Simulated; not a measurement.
**Run report: AlBH$_{5}$O$_{2}$ (charge +1), single-point calculation**

The run: single-point calculation of AlBH$_{5}$O$_{2}$, charge +1. Method and program: RKS PBE0-D4/def2-TZVPP.

The geometry is a minimum found at another level. The geometry comes from this level: PBE0-D4/def2-TZVP.

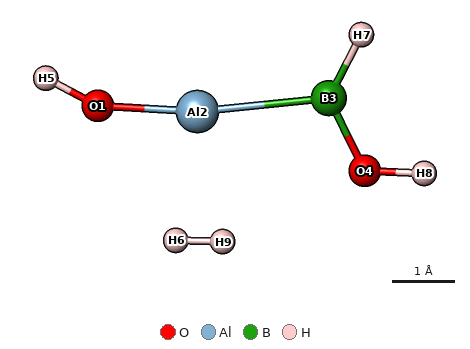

Figure 1. The structure as given in the input (ball-and-stick view, seen at a tilt; atoms are numbered from 1 in the order of the input). Sticks mark near contacts. Bond lengths as drawn: Al–B 2.16 Å, Al–O 1.62 Å, B–H 1.19 Å, B–O 1.33 Å, H–H 0.76 Å and H–O 0.95 to 0.97 Å.

### The input
```yaml
crystal:
  periodic: [false, false, false]
  atoms:
    - {symbol: O, position_ang: [0.255368, 1.699799, -1.778512]}
    - {symbol: Al, position_ang: [0.098337, 0.402356, -0.814813]}
    - {symbol: B, position_ang: [-0.091626, -1.509026, 0.173098]}
    - {symbol: O, position_ang: [-0.207285, -1.307711, 1.478947]}
    - {symbol: H, position_ang: [0.358005, 2.144220, -2.615965]}
    - {symbol: H, position_ang: [0.024177, 1.918870, 0.739829]}
    - {symbol: H, position_ang: [-0.088281, -2.553556, -0.398022]}
    - {symbol: H, position_ang: [-0.300231, -2.089058, 2.042656]}
    - {symbol: H, position_ang: [-0.048474, 1.294096, 1.172791]}
basis:
  gaussian: {orbitals: def2-TZVPP}
total_charge: 1
hamiltonian: {xc: pbe0, dispersion: d4}
output: {orbitals: {seedname: orbitals}}
```

Hardware: 2 threads of Arm Neoverse V2, 23 GiB of memory available, shared host.

Launch command:
```bash
dft run in.yaml --threads 2 --pin off --events-out ev --progress --plain --max-ram 4352MiB
```

### The program's output
```
Functional definition: PBE0
  name "PBE0"
  cite "Adamo & Barone, J. Chem. Phys. 110, 6158 (1999) doi:10.1063/1.478522"
  cite "Perdew, Burke & Ernzerhof, Phys. Rev. Lett. 77, 3865 (1996) doi:10.1103/PhysRevLett.77.3865"
  parent pbe
  parameter a = 0.25
  parameter kappa = 0.804
  parameter beta = 0.06672455060314922
  exchange = (1 - a)*pbe_x(kappa = kappa, mu = beta*pi^2/3) + a*exact_x
  correlation = pbe_c(beta = beta)
1066 factors; their error is unknown
mean field evaluation 1: about -11417.3465 eV, gradient 1.1e2 eV
mean field evaluation 2: about -11347.3790 eV, gradient 2.0e2 eV
mean field evaluation 4: about -11436.3419 eV, gradient 1.4e1 eV
mean field evaluation 8: about -11436.7290 eV, gradient 2.1e-1 eV
mean field evaluation 16: about -11436.7469 eV, gradient 2.3e-5 eV
mean field -11436.74690473 eV, -420.2926966433 hartree, gradient 2.3e-5 eV, S^2 0.000000; 0 other end points of the search recorded, 0 dependent functions left out
reference -11436.74693760 eV, -420.2926978512 hartree; 19, 19 occupied and 186, 186 virtual orbitals, 1066 factors
Total energy: -11436.85025585 eV, -420.2964947271 hartree
```

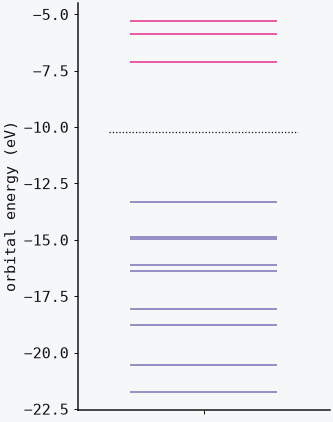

Figure 2. Orbital energies near the frontier; the dotted line parts filled from empty levels, and levels within 0.02 eV of each other stand side by side. Highest filled −13.31 eV, lowest empty −7.12 eV, 6.19 eV apart.

### Summary

| quantity | value |
| --- | --- |
| outcome | converged |
| total energy | −11436.8503 eV |
| mean-field energy | −11436.7469 eV |
| dispersion energy | −0.1033 eV |
| SCF solution under orbital rotations | stable |
| HOMO | −13.31 eV |
| LUMO | −7.12 eV |
| wall time | 2.7 s (CPU time 5.1 s) |
| peak memory | 0.35 GiB |
